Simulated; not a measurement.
**BeCl3: one candidate of a structure search**

Aim: relax a trial structure of BeCl3 and see where it ends.

Program: an electronic-structure code. Level of theory: DFT PBE, scalar-relativistic, plane waves, PAW. These are calculated values, not measurements.

## (1) Starting point

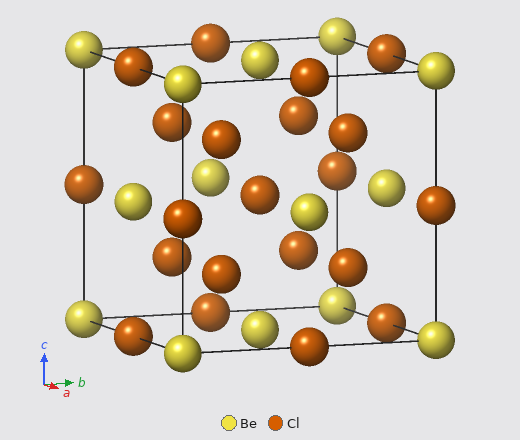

Start, viewed slightly off an axis; beryllium yellow, chlorine orange. Atoms on the faces are drawn again on the opposite ones. The cell drawn here is the conventional one.

As a file:

```xyz
4
Lattice="0.0000 3.3890 3.3890 3.3890 0.0000 3.3890 3.3890 3.3890 0.0000" Properties=species:S:1:pos:R:3 pbc="T T T"
Be    0.0000    0.0000    0.0000
Cl    1.6945    1.6945    1.6945
Cl    5.0835    5.0835    5.0835
Cl    3.3890    3.3890    3.3890
```

Recipe of the guess: species swapped into a database cell of Mn3Si (Fm-3m, No. 225), with Cl on the Mn sites and Be on the Si sites. Its size is a rough estimate.

## (2) The guess as it stands, on a coarse mesh

Contents of input.yaml:

```yaml
crystal:
  lattice:
    - [0.0, 3.38900537, 3.38900537]
    - [3.38900537, 0.0, 3.38900537]
    - [3.38900537, 3.38900537, 0.0]
  atoms:
    - { symbol: Be, position: [0.0, 0.0, 0.0] }
    - { symbol: Cl, position: [0.25, 0.25, 0.25] }
    - { symbol: Cl, position: [0.75, 0.75, 0.75] }
    - { symbol: Cl, position: [0.5, 0.5, 0.5] }
basis:
  ecutwfc: 420
kpoints:
  mp_grid: { grid: [4, 4, 4] }
hamiltonian:
  xc: pbe
scf:
  occupations: { method: gaussian, width: 0.1 }
  lower_state_search: "off"
output:
  forces: true
  stress: true
  eigenvalues: true
```

On the command line:

```bash
dft run input.yaml --threads 1 --pin off --max-ram 2048MiB --backend cpu --events-out ev --progress --plain --runs-dir out
```

Standard output, cut to the lines that bear on the results:

```text
Warning: RAYON_NUM_THREADS=1 ignored (pool sized by the plan → 1); use --threads N
[...]
Pseudopotentials: kind: paw
Pseudopotential: Be, paw, valence charge 2, recommended cutoff 420 eV (normal), Be.paw
Pseudopotential: Cl, paw, valence charge 7, recommended cutoff 420 eV (normal), Cl.paw
Functional definition: PBE
[...]
Crystal: 4 atoms, lattice volume = 77.848 Å³
Basis set: ecut = 420 eV, 1471 PW (Γ), exchange–correlation on 72×72×72 points (8 copies of the dense FFT grid, shifted against one another)
Bands: 16, of which v1, the nominal top of the filled ones, is band 12 counted from 1 (11 counted from 0)
Symmetry: 48 space group operations
Space group: Fm-3m (ITA 225), of the structure as read, at distance tolerance 4.3e-5 Å
k-points: 8 of 64
[...]
SCF iter   1: F=—  HF=-3329.166105 eV  |F-HF|=—  |Δ(HF+E_count)|=         —  Δρ=1.49e-3  dr2=2.90e-3  ethr=1.77e-3  ⟨swp⟩=7.0  Hψ=724  notcnv=0
[...]
SCF iter   6: F=-3329.164759 eV  HF=-3329.164759 eV  |F-HF|=1.87e-9  |Δ(HF+E_count)|=   2.03e-8  Δρ=2.31e-6  dr2=7.36e-9  ethr=4.35e-10  ⟨swp⟩=4.8  Hψ=481  notcnv=0
[...]
SCF converged after 6 iterations
Free energy (F): -3329.164759 eV
[...]
E sigma→0 (E₀):  -3329.147058 eV
Entropy (-TS):   -0.035402 eV (-8.851 meV/atom)
Fermi energy:    3.808206 eV
[...]
--- Forces (eV/Å), atoms counted from 1 ---
  atom   1  Be    -0.00000000    -0.00000000    -0.00000000
  atom   2  Cl    -0.00000000    -0.00000000     0.00000000
  atom   3  Cl    -0.00000000     0.00000000    -0.00000000
  atom   4  Cl     0.00000000     0.00000000    -0.00000000
[...]
--- Stress (GPa, compression-positive) ---
       -2.628009      -0.000000       0.000000
       -0.000000      -2.628009      -0.000000
       -0.000000       0.000000      -2.628009
  P = ⅓ Tr σ = -2.6280 GPa (-26.280 kbar)
--- Band table (eV; the first three rows and the last of 8) ---
  k-point 0: bands = ["-11.5917", "-9.7345", "-8.8224", "0.8737", "0.8737", "0.8737", "1.1377", "1.1377", "1.1377", "2.9319", "2.9319", "2.9319", "4.1913", "8.5576", "8.5576", "8.5576"]
[...]
```

It took 0.57 s on 1 thread of Intel Xeon 6975P-C (Granite Rapids), shared host; peak memory 0.34 GiB.

Read-out: pressure -2.6 GPa, largest force 0.00 eV/Å, gap on this mesh none (metal). The relaxation goes to the converged mesh at once.

## (3) Relaxation on the finer mesh

Changes to input.yaml since step 2:

```diff
@@ -13,3 +13,3 @@
 kpoints:
-  mp_grid: { grid: [4, 4, 4] }
+  mp_grid: { grid: [12, 12, 12] }
 hamiltonian:
@@ -18,3 +18,2 @@
   occupations: { method: gaussian, width: 0.1 }
-  lower_state_search: "off"
 output:
@@ -23 +22,6 @@
   eigenvalues: true
+relax:
+  adjacent_minimum: "off"
+  f_tol: 0.01
+  max_steps: 80
+  cell: { stress_tol: 0.05 }
```

On the command line:

```bash
dft run input.yaml --threads 1 --pin off --max-ram 2048MiB --backend cpu --events-out ev --progress --plain --runs-dir out
```

Standard output:

```text
Warning: RAYON_NUM_THREADS=1 ignored (pool sized by the plan → 1); use --threads N
Engine: dft, x86_64-unknown-linux-gnu
[... 4 set-up lines as earlier in the session ...]
  parameter kappa = 0.804
  parameter beta = 0.06672455060314922
  exchange = pbe_x(kappa = kappa, mu = beta*pi^2/3)
  correlation = pbe_c(beta = beta)
Crystal: 4 atoms, lattice volume = 77.848 Å³
Basis set: ecut = 420 eV, 1471 PW (Γ), exchange–correlation on 72×72×72 points (8 copies of the dense FFT grid, shifted against one another)
Bands: 16, of which v1, the nominal top of the filled ones, is band 12 counted from 1 (11 counted from 0)
[... 2 set-up lines as earlier in the session ...]
k-points: 72 of 1728
Non-local potential: Be, projectors of the file, l = 0: 2, l = 1: 2, l = 2: 1
Non-local potential: Cl, projectors of the file, l = 0: 2, l = 1: 2, l = 2: 2
PAW form: soft (Blöchl's): semilocal exchange-correlation on the pseudo side does not see the compensation charge
PAW one-centre angular grid: Be, 110 points (default); XC on 64 Gauss nodes
PAW one-centre angular grid: Cl, 110 points (default); XC on 64 Gauss nodes
Initial density: superposition of atomic densities (neutral atoms: chi_scale 0, normalization atom), corrected by the library's trained network
Initial wavefunctions: pseudopotential atomic-orbital guess
Functional: x = pbe(κ = 0.804, μ = 0.2195149727645171), c = pbe(β = 0.06672455060314922)
SCF iter   1: F=—  HF=-3329.167323 eV  |F-HF|=—  |Δ(HF+E_count)|=         —  Δρ=1.99e-3  dr2=6.55e-3  ethr=1.77e-3  ⟨swp⟩=7.5  Hψ=6650  notcnv=0
preconditioner: auto → Kerker (q_TF=auto, 2.227 Å⁻¹)  [metal: Δε(μ)=0.007 eV  Ē_g=8.836 eV  σ=0.100 eV  W_gap=0.04  n_scr=14 (ndim 8)  ℏωp=20.2 eV  f_vac=0.000  D(μ)=7.62/eV (n_scr^D=112)]
SCF iter   2: F=—  HF=-3329.165677 eV  |F-HF|=—  |Δ(HF+E_count)|=   1.65e-3  Δρ=1.26e-3  dr2=2.77e-3  ethr=2.85e-5  ⟨swp⟩=1.0  Hψ=1732  notcnv=0
SCF iter   3: F=—  HF=-3329.165157 eV  |F-HF|=—  |Δ(HF+E_count)|=   5.21e-4  Δρ=2.77e-4  dr2=8.00e-5  ethr=1.20e-5  ⟨swp⟩=2.2  Hψ=1787  notcnv=0
SCF iter   4: F=—  HF=-3329.165237 eV  |F-HF|=—  |Δ(HF+E_count)|=   8.08e-5  Δρ=7.02e-5  dr2=8.69e-6  ethr=3.48e-7  ⟨swp⟩=2.0  Hψ=1919  notcnv=0
SCF iter   5: F=—  HF=-3329.165237 eV  |F-HF|=—  |Δ(HF+E_count)|=   8.18e-7  Δρ=1.92e-5  dr2=4.68e-7  ethr=3.78e-8  ⟨swp⟩=1.0  Hψ=1152  notcnv=0
SCF iter   6: F=-3329.165237 eV  HF=-3329.165237 eV  |F-HF|=5.09e-9  |Δ(HF+E_count)|=   6.61e-8  Δρ=2.98e-6  dr2=1.24e-8  ethr=4.35e-10  ⟨swp⟩=5.0  Hψ=5080  notcnv=0
SCF 1 converged in 6 iterations: F = -3329.165237 eV  dr2 = 1.24e-8
relax step   1: F+E_penalty+E_count = -3329.16523659 eV  Δ(F+E_penalty+E_count) = +0.000e0 eV  max|allowed force component| = 1.619e-17 eV/Å  Δτ_max = 0.0000 Å  P = -2.679 GPa  Ω = 77.848 Å³  (6 SCF iters, dr2 threshold 1.00e-7 eV, accepted)
Crystal: 4 atoms, lattice volume = 71.654 Å³
Basis set: ecut = 420 eV, 1411 PW (Γ), exchange–correlation on 72×72×72 points (8 copies of the dense FFT grid, shifted against one another)
Initial density: handed on by an earlier stage of this run
Initial wavefunctions: those handed on with the density
iter 1 solved again at ethr=3.69e-5 eV; its pass at ethr=3.10e-3 eV (dr2=8.48e-3 eV) is discarded
SCF iter   1: F=—  HF=-3329.210994 eV  |F-HF|=—  |Δ(HF+E_count)|=         —  Δρ=2.51e-3  dr2=7.10e-3  ethr=3.69e-5  ⟨swp⟩=1.0  Hψ=7312  notcnv=0
preconditioner: auto → Kerker (q_TF=auto, 2.258 Å⁻¹)  [metal: Δε(μ)=0.011 eV  Ē_g=9.239 eV  σ=0.100 eV  W_gap=0.06  n_scr=14 (ndim 8)  ℏωp=21.0 eV  f_vac=0.000  D(μ)=6.57/eV (n_scr^D=64)]
SCF iter   2: F=—  HF=-3329.209809 eV  |F-HF|=—  |Δ(HF+E_count)|=   1.19e-3  Δρ=1.54e-3  dr2=2.90e-3  ethr=3.09e-5  ⟨swp⟩=1.0  Hψ=1152  notcnv=0
SCF iter   3: F=—  HF=-3329.209082 eV  |F-HF|=—  |Δ(HF+E_count)|=   7.27e-4  Δρ=2.43e-4  dr2=7.80e-5  ethr=1.26e-5  ⟨swp⟩=1.2  Hψ=1233  notcnv=0
SCF iter   4: F=—  HF=-3329.209100 eV  |F-HF|=—  |Δ(HF+E_count)|=   1.86e-5  Δρ=6.18e-5  dr2=2.68e-6  ethr=3.39e-7  ⟨swp⟩=1.9  Hψ=1688  notcnv=0
iter 5 did not close the SCF: its close was put off for the readings that it lacked (scf_convergence_deferred on its scf_iter line)
SCF iter   5: F=-3329.209101 eV  HF=-3329.209101 eV  |F-HF|=2.08e-8  |Δ(HF+E_count)|=   2.26e-7  Δρ=1.22e-5  dr2=8.43e-8  ethr=1.17e-8  ⟨swp⟩=2.0  Hψ=1976  notcnv=0
SCF iter   6: F=-3329.209101 eV  HF=-3329.209101 eV  |F-HF|=6.73e-10  |Δ(HF+E_count)|=   3.32e-8  Δρ=1.88e-6  dr2=2.12e-9  ethr=3.66e-10  ⟨swp⟩=2.0  Hψ=3602  notcnv=0
SCF 2 converged in 6 iterations: F = -3329.209101 eV  dr2 = 2.12e-9
relax step   2: F+E_penalty+E_count = -3329.20910068 eV  Δ(F+E_penalty+E_count) = -4.386e-2 eV  max|allowed force component| = 1.330e-16 eV/Å  Δτ_max = 0.0000 Å  P = +0.675 GPa  Ω = 71.654 Å³  energy of the carried Pulay correction = +1.454e-4 eV  (6 SCF iters, dr2 threshold 4.00e-7 eV, accepted)
Crystal: 4 atoms, lattice volume = 72.820 Å³
iter 1 solved again at ethr=1.45e-6 eV; its pass at ethr=3.10e-3 eV (dr2=3.34e-4 eV) is discarded
SCF iter   1: F=—  HF=-3329.211252 eV  |F-HF|=—  |Δ(HF+E_count)|=         —  Δρ=5.28e-4  dr2=3.39e-4  ethr=1.45e-6  ⟨swp⟩=2.3  Hψ=6953  notcnv=0
preconditioner: auto → Kerker (q_TF=auto, 2.251 Å⁻¹)  [metal: Δε(μ)=0.010 eV  Ē_g=9.213 eV  σ=0.100 eV  W_gap=0.06  n_scr=14 (ndim 8)  ℏωp=20.9 eV  f_vac=0.000  D(μ)=6.81/eV (n_scr^D=64)]
SCF iter   2: F=—  HF=-3329.211232 eV  |F-HF|=—  |Δ(HF+E_count)|=   1.99e-5  Δρ=3.27e-4  dr2=1.43e-4  ethr=1.45e-6  ⟨swp⟩=1.0  Hψ=1152  notcnv=0
SCF iter   3: F=—  HF=-3329.211197 eV  |F-HF|=—  |Δ(HF+E_count)|=   3.56e-5  Δρ=5.25e-5  dr2=3.37e-6  ethr=6.22e-7  ⟨swp⟩=1.2  Hψ=1254  notcnv=0
iter 4 did not close the SCF: its close was put off for the readings that it lacked (scf_convergence_deferred on its scf_iter line)
SCF iter   4: F=-3329.211197 eV  HF=-3329.211197 eV  |F-HF|=2.17e-9  |Δ(HF+E_count)|=   2.35e-7  Δρ=1.09e-5  dr2=6.07e-8  ethr=1.47e-8  ⟨swp⟩=2.5  Hψ=2016  notcnv=0
iter 5 did not close the SCF: its close was put off for the readings that it lacked (scf_convergence_deferred on its scf_iter line)
SCF iter   5: F=-3329.211197 eV  HF=-3329.211197 eV  |F-HF|=7.57e-10  |Δ(HF+E_count)|=   1.06e-8  Δρ=1.91e-6  dr2=1.71e-9  ethr=2.64e-10  ⟨swp⟩=2.2  Hψ=2009  notcnv=0
SCF iter   6: F=-3329.211197 eV  HF=-3329.211197 eV  |F-HF|=2.46e-11  |Δ(HF+E_count)|=  9.21e-10  Δρ=4.24e-7  dr2=1.23e-10  ethr=7.45e-12  ⟨swp⟩=1.0  Hψ=3428  notcnv=0
SCF 3 converged in 6 iterations: F = -3329.211197 eV  dr2 = 1.23e-10
relax step   3: F+E_penalty+E_count = -3329.21119666 eV  Δ(F+E_penalty+E_count) = -2.096e-3 eV  max|allowed force component| = 1.064e-16 eV/Å  Δτ_max = 0.0000 Å  P = -0.080 GPa  Ω = 72.820 Å³  energy of the carried Pulay correction = +1.171e-4 eV  (6 SCF iters, dr2 threshold 4.00e-7 eV, accepted)
Crystal: 4 atoms, lattice volume = 72.694 Å³
iter 1 solved again at ethr=1.65e-8 eV; its pass at ethr=3.10e-3 eV (dr2=3.79e-6 eV) is discarded
SCF iter   1: F=—  HF=-3329.211198 eV  |F-HF|=—  |Δ(HF+E_count)|=         —  Δρ=5.57e-5  dr2=3.73e-6  ethr=1.65e-8  ⟨swp⟩=2.3  Hψ=6815  notcnv=0
preconditioner: auto → Kerker (q_TF=auto, 2.252 Å⁻¹)  [metal: Δε(μ)=0.010 eV  Ē_g=9.212 eV  σ=0.100 eV  W_gap=0.05  n_scr=14 (ndim 8)  ℏωp=20.9 eV  f_vac=0.000  D(μ)=6.78/eV (n_scr^D=64)]
SCF iter   2: F=—  HF=-3329.211232 eV  |F-HF|=—  |Δ(HF+E_count)|=   3.41e-5  Δρ=3.42e-5  dr2=1.53e-6  ethr=1.62e-8  ⟨swp⟩=1.0  Hψ=1152  notcnv=0
SCF iter   3: F=—  HF=-3329.211232 eV  |F-HF|=—  |Δ(HF+E_count)|=   3.75e-7  Δρ=5.57e-6  dr2=4.23e-8  ethr=6.65e-9  ⟨swp⟩=1.2  Hψ=1239  notcnv=0
iter 4 did not close the SCF: its close was put off for the readings that it lacked (scf_convergence_deferred on its scf_iter line)
SCF iter   4: F=-3329.211232 eV  HF=-3329.211232 eV  |F-HF|=8.64e-11  |Δ(HF+E_count)|=   4.14e-9  Δρ=1.31e-6  dr2=7.51e-10  ethr=1.84e-10  ⟨swp⟩=2.5  Hψ=2020  notcnv=0
iter 5 did not close the SCF: its close was put off for the readings that it lacked (scf_convergence_deferred on its scf_iter line)
SCF iter   5: F=-3329.211232 eV  HF=-3329.211232 eV  |F-HF|=2.27e-12  |Δ(HF+E_count)|=  2.53e-10  Δρ=2.03e-7  dr2=3.55e-11  ethr=3.27e-12  ⟨swp⟩=2.6  Hψ=1860  notcnv=0
SCF iter   6: F=-3329.211232 eV  HF=-3329.211232 eV  |F-HF|=4.55e-13  |Δ(HF+E_count)|=  3.64e-12  Δρ=3.64e-8  dr2=7.76e-13  ethr=1.00e-12  ⟨swp⟩=1.0  Hψ=2592  notcnv=0
SCF 4 converged in 6 iterations: F = -3329.211232 eV  dr2 = 7.76e-13
relax step   4: F+E_penalty+E_count = -3329.21123169 eV  Δ(F+E_penalty+E_count) = -3.503e-5 eV  max|allowed force component| = 7.748e-17 eV/Å  Δτ_max = 0.0000 Å  P = -0.002 GPa  Ω = 72.694 Å³  energy of the carried Pulay correction = +1.202e-4 eV  (6 SCF iters, dr2 threshold 1.60e-8 eV, accepted)
Basis set: ecut = 420 eV, 1411 PW (Γ), exchange–correlation on 64×64×64 points (8 copies of the dense FFT grid, shifted against one another)
Initial wavefunctions: pseudopotential atomic-orbital guess (no wavefunctions were taken with the density)
iter 1 solved again at ethr=6.15e-7 eV; its pass at ethr=3.10e-3 eV (dr2=1.41e-4 eV) is discarded
SCF iter   1: F=—  HF=-3329.211205 eV  |F-HF|=—  |Δ(HF+E_count)|=         —  Δρ=1.41e-5  dr2=5.81e-8  ethr=6.15e-7  ⟨swp⟩=2.2  Hψ=9168  notcnv=0
eigensolver tolerance schedule: the retry pair's looser diagonalisation over-reported the residual by 2430.77 of it (diagonalisation noise at 0.93 of the residual, at the tolerance the schedule requests for it); recorded, not acted on — ethr = c·dr2/N_el stays at c = 1.0e-1
preconditioner: auto → Kerker (q_TF=auto, 2.252 Å⁻¹)  [metal: Δε(μ)=0.010 eV  Ē_g=9.213 eV  σ=0.100 eV  W_gap=0.05  n_scr=14 (ndim 8)  ℏωp=20.9 eV  f_vac=0.000  D(μ)=6.78/eV (n_scr^D=64)]
SCF iter   2: F=—  HF=-3329.211137 eV  |F-HF|=—  |Δ(HF+E_count)|=   6.86e-5  Δρ=6.64e-6  dr2=5.10e-9  ethr=2.53e-10  ⟨swp⟩=2.2  Hψ=2024  notcnv=0
SCF iter   3: F=—  HF=-3329.211137 eV  |F-HF|=—  |Δ(HF+E_count)|=   3.64e-8  Δρ=3.46e-6  dr2=1.50e-9  ethr=2.22e-11  ⟨swp⟩=2.5  Hψ=2014  notcnv=0
SCF iter   4: F=—  HF=-3329.211137 eV  |F-HF|=—  |Δ(HF+E_count)|=   1.34e-8  Δρ=1.80e-7  dr2=4.33e-11  ethr=6.52e-12  ⟨swp⟩=2.0  Hψ=1990  notcnv=0
iter 5 did not close the SCF: its close was put off for the readings that it lacked (scf_convergence_deferred on its scf_iter line)
SCF iter   5: F=-3329.211137 eV  HF=-3329.211137 eV  |F-HF|=8.19e-12  |Δ(HF+E_count)|=  1.82e-12  Δρ=8.57e-8  dr2=1.29e-11  ethr=1.00e-12  ⟨swp⟩=1.0  Hψ=1152  notcnv=0
iter 6 did not close the SCF: its close was put off for the readings that it lacked (scf_convergence_deferred on its scf_iter line)
SCF iter   6: F=-3329.211137 eV  HF=-3329.211137 eV  |F-HF|=1.82e-12  |Δ(HF+E_count)|=  1.82e-12  Δρ=4.40e-8  dr2=3.17e-12  ethr=1.00e-12  ⟨swp⟩=1.0  Hψ=1152  notcnv=0
iter 7 did not close the SCF: its close was put off for the readings that it lacked (scf_convergence_deferred on its scf_iter line)
SCF iter   7: F=-3329.211137 eV  HF=-3329.211137 eV  |F-HF|=9.09e-13  |Δ(HF+E_count)|=  9.09e-13  Δρ=8.75e-9  dr2=1.11e-13  ethr=1.00e-12  ⟨swp⟩=1.0  Hψ=1152  notcnv=0
iter 8 did not close the SCF: its close was put off for the readings that it lacked (scf_convergence_deferred on its scf_iter line)
SCF iter   8: F=-3329.211137 eV  HF=-3329.211137 eV  |F-HF|=0.00e0  |Δ(HF+E_count)|=    0.00e0  Δρ=1.40e-9  dr2=2.22e-15  ethr=1.00e-12  ⟨swp⟩=1.0  Hψ=1152  notcnv=0
SCF iter   9: F=-3329.211137 eV  HF=-3329.211137 eV  |F-HF|=0.00e0  |Δ(HF+E_count)|=  4.55e-13  Δρ=3.97e-10  dr2=2.52e-16  ethr=1.00e-12  ⟨swp⟩=1.0  Hψ=2592  notcnv=0
SCF 5 converged in 9 iterations: F = -3329.211137 eV  dr2 = 2.52e-16
relax step   5: F+E_penalty+E_count = -3329.21113679 eV  Δ(F+E_penalty+E_count) = +9.490e-5 eV  max|allowed force component| = 1.006e-16 eV/Å  Δτ_max = 0.0000 Å  P = -0.003 GPa  Ω = 72.694 Å³  stress off target by 3.10e-3 GPa  SCF on the basis re-selected at this cell (its energy is not comparable with the rows above)  (9 SCF iters)
basis re-selected at this cell: Δ(F+E_penalty+E_count) = +9.490e-5 eV, ΔP = -0.001 GPa vs the last step (what re-selecting the basis moved, of the pressure what is left beyond the Pulay correction that the steps carried, after the strain that the cell walked since its last selection, with what the two solves' SCF thresholds leave and, on support functions, any second-order correction that the steps lacked; it is no measure of the basis error at this ecutwfc). The dense FFT grid was sized anew with the basis: this SCF ran on 32×32×32 points, the steps before it on 36×36×36, so part of this shift can come from that change (see relax.cell in the input reference). This SCF's stress stands 3.10e-3 GPa from its target on what of the cell is left free (relax.cell.stress_tol is 5.00e-2 GPa) and its largest allowed force component is 1.01e-16 eV/Å (relax.f_tol is 1.00e-2 eV/Å): within both
SCF converged after 9 iterations
Free energy (F): -3329.211137 eV
Harris-Foulkes:  -3329.211137 eV  (|F-HF|=0.00e0)
Internal energy: -3329.177226 eV  (E = F + TS)
E sigma→0 (E₀):  -3329.194181 eV
Entropy (-TS):   -0.033911 eV (-8.478 meV/atom)
Fermi energy:    4.646178 eV
--- Per-component energies (eV) ---
  E_band       = -20.099526
  E_kinetic    = 494.473094
  E_local      = -606.644362  (includes V_loc(G=0)·N_el)
  E_nonlocal   = 89.400566
  E_hartree    = 186.991152
  E_xc         = -336.596263
  E_vxc        = -381.173012  (∫ρ·V_xc dr)
  E_paw        = -2035.579538  (= ΣΔE_a)
  E_vpaw       = 9.861603  (= ΣTr[D̂ρ^β])
  E_aug_tail   = 0.000279  (compensation charges beyond the density's cutoff)
  E_ewald      = -1121.222156
  E_smearing   = -0.033911  (= −TS)
  E_closure    = 0.000000  (closes the sum)
  Σ components = -3329.211137   (vs F -3329.211137, Δ=0.00e0)
--- Forces (eV/Å), atoms counted from 1 ---
  atom   1  Be    -0.00000000     0.00000000     0.00000000
  atom   2  Cl     0.00000000    -0.00000000    -0.00000000
  atom   3  Cl    -0.00000000     0.00000000     0.00000000
  atom   4  Cl     0.00000000    -0.00000000     0.00000000
  max |Σ_I F_I| component: 2.31e-17 eV/Å
--- Stress (GPa, compression-positive) ---
       -0.003102      -0.000000      -0.000000
       -0.000000      -0.003102       0.000000
       -0.000000      -0.000000      -0.003102
  P = ⅓ Tr σ = -0.0031 GPa (-0.031 kbar)
--- Band table (eV; the first three rows and the last of 72) ---
  k-point 0: bands = ["-11.2386", "-9.0605", "-8.0211", "1.3645", "1.3645", "1.3645", "1.6691", "1.6691", "1.6691", "3.6137", "3.6137", "3.6137", "5.2028", "9.5709", "9.5709", "9.5709"]
  k-point 1: bands = ["-11.2009", "-9.0830", "-8.0598", "1.0528", "1.2487", "1.2487", "1.7561", "1.7561", "2.0034", "3.4856", "3.6516", "3.6516", "5.5162", "9.4422", "9.5209", "9.5209"]
  k-point 2: bands = ["-11.0897", "-9.1507", "-8.1680", "0.7143", "1.0679", "1.0679", "1.8411", "1.8411", "2.2732", "3.4837", "3.7804", "3.7804", "6.1172", "9.1910", "9.4084", "9.4084"]
  k-point 71: bands = ["-9.7314", "-9.7314", "-9.3135", "-0.9839", "0.7446", "0.7446", "1.0726", "3.5260", "3.5438", "3.8234", "4.4705", "4.4705", "7.0128", "9.5821", "9.5821", "9.7408"]
--- Relaxed structure (4 steps of the walk, 4 accepted, 1 SCFs on fresh bases) ---
  F+E_penalty+E_count = -3329.21113679 eV   max|allowed force component| = 1.006e-16 eV/Å   (the final SCF, on the basis selected at the relaxed cell)
  cell:  # Å, volume = 72.6945 Å³
    - [4.84060343125081e-34, 3.3125092228297515, 3.3125092228297515]
    - [3.3125092228297515, -1.0079282802571588e-33, 3.3125092228297515]
    - [3.3125092228297515, 3.3125092228297515, -1.1862663014085044e-33]
  atoms:
    - { symbol: Be, position: [-2.238765736814818e-34, 2.612745081986695e-35, 3.710680733263897e-34] }
    - { symbol: Cl, position: [0.25, 0.25, 0.25] }
    - { symbol: Cl, position: [0.75, 0.75, 0.75] }
    - { symbol: Cl, position: [0.5, 0.5, 0.5] }
```

It took 13 s on 1 thread of Intel Xeon 6975P-C (Granite Rapids), shared host; peak memory 0.43 GiB.

Step by step:

```csv
step,energy from step 1 (eV/cell),largest force component (eV/Å),pressure (GPa),volume (Å³)
1,0.0000,0.0000,-2.68,77.85
2,-0.0439,0.0000,0.67,71.65
3,-0.0460,0.0000,-0.08,72.82
4,-0.0460,0.0000,0.00,72.69
5,-0.0459,0.0000,0.00,72.69
```

Step 1 is the start. Step 5 repeats the geometry before it on a plane-wave basis chosen anew for that cell, so its energy need not be comparable with the rows above.

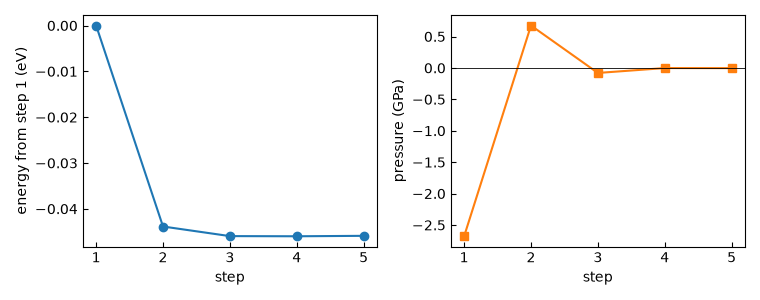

Energy and pressure along the relaxation.

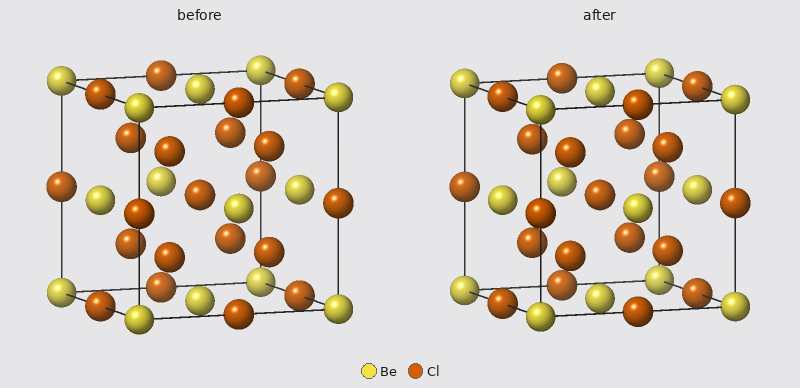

The structure before (left) and after (right) the relaxation, drawn at the same scale.

Lengths and angles in the start's conventional setting:

|  | before | after | change |
| --- | --- | --- | --- |
| a (Å) | 6.778 | 6.625 | -2.3 % |
| b (Å) | 6.778 | 6.625 | -2.3 % |
| c (Å) | 6.778 | 6.625 | -2.3 % |
| volume (Å³/atom) | 19.46 | 18.17 | -6.6 % |
| shortest distance (Å) | 2.935 | 2.869 | -2.3 % |
| space group (0.01 Å) | Fm-3m | Fm-3m | same |

The run keeps the 48 symmetry operations of the start, so it could not have lowered the symmetry.

(Part 1 of 2 ends here.)
